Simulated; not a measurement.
# MoTe₂: electron bands

A single layer of MoTe₂ with a hexagonal cell, 3.5 Å from its lowest to its highest nuclei; a = 3.560 Å in the plane. These bands were computed with LDA and spin–orbit coupling (a plane-wave cutoff of 420 eV and 12 × 12 × 1 k-points). Zero is the top of the valence band.

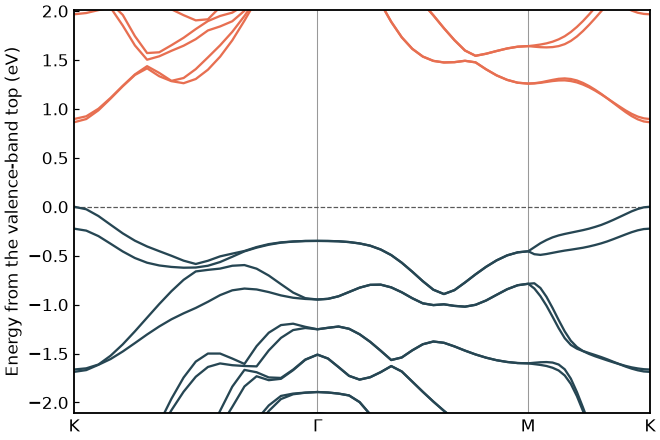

**Where on the path is the highest filled state?** At K.

**Where is the bottom of the conduction band?** At K.

**Is the gap on this path direct, and how large is it?** Direct, 0.86 eV.

LDA as a rule gives too small a gap, so the measured one is probably larger.

Cost of the run (SCF and bands, LDA, spin-orbit, Te2Mo, 3 atoms, k-mesh 12×12×1, cutoff 420 eV): 34 s of wall time on 4 threads of Intel Xeon 6975P-C (Granite Rapids), shared host.
